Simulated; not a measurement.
# NaI: infrared lines

NaI, cubic, space group Fm3̄m (No. 225); a = 6.461 Å. The modes were computed with r²SCAN by linear response (a plane-wave cutoff of 500 eV and 6 × 6 × 6 k-points), at the computed lattice constants. Each line is drawn with a width of 4 cm⁻¹, chosen for the plot; the lines are those of transverse modes, and the longitudinal ones of polar modes lie higher.

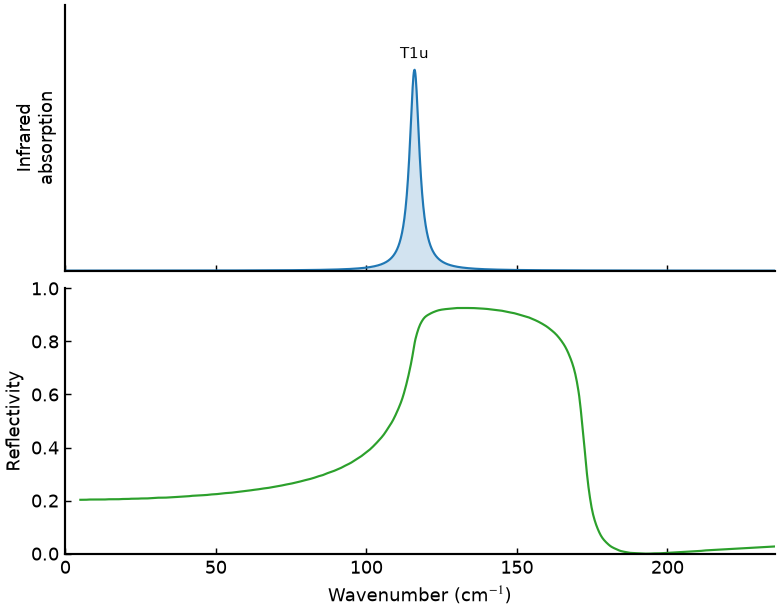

With two atoms in the primitive cell there are 3 optical modes. The two transverse ones lie at 116.0 cm⁻¹; the longitudinal one is lifted by its electric field. The vibrations raise the dielectric constant from 3.16 (electrons alone) to 6.97. By the Lyddane–Sachs–Teller relation the longitudinal partner of the single infrared mode then lies at 172 cm⁻¹. More than 80 % of the light is reflected from about 115 to 165 cm⁻¹: the reststrahlen band. The reflectivity treats each mode as an oscillator whose damping is assumed to be 2 % of its frequency.

Cost of the run (DFPT phonons, r2SCAN, NaI, 2 atoms, k-mesh 6×6×6, cutoff 500 eV): 58 s of wall time on 4 threads of Arm Neoverse V2, shared host.
